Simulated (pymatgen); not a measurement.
# Site occupancy in a powder pattern: Ti for Ge in Ce₂NiGe₃

Ce₂NiGe₃ (space group P6/mmm, No. 191), a = 8.291 Å and c = 4.294 Å (computed by DFT). Kinematic patterns for neutrons of 1.1545 Å, with 40 % of the Ge atoms replaced at random by Ti. Each pattern is scaled to its strongest line.

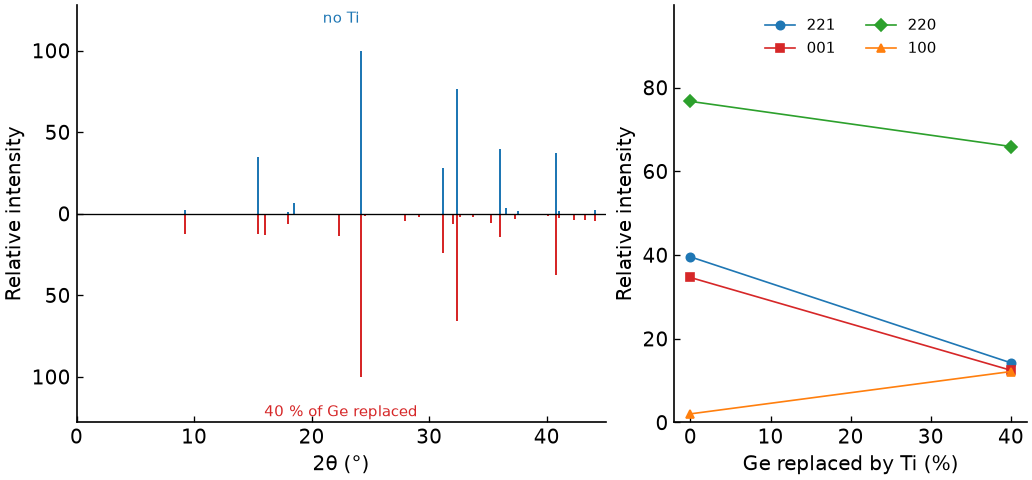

(221) at 36.03° changes most, from 40 % of the strongest line to 14 %. For neutrons Ge has a scattering length of 8.2 fm and Ti one of −3.4 fm, so the site's average goes to 3.5 fm. The cell was kept fixed, so the lines stay where they are; in a real solid solution the lattice constants would change too and shift them. The run says nothing on whether this crystal structure is the stable one.

What the underlying runs cost (pymatgen, neutron powder pattern, Ce2NiGe3): 2 runs, 3.5 to 5 s each, on 1 thread of Arm Neoverse N1, shared host.
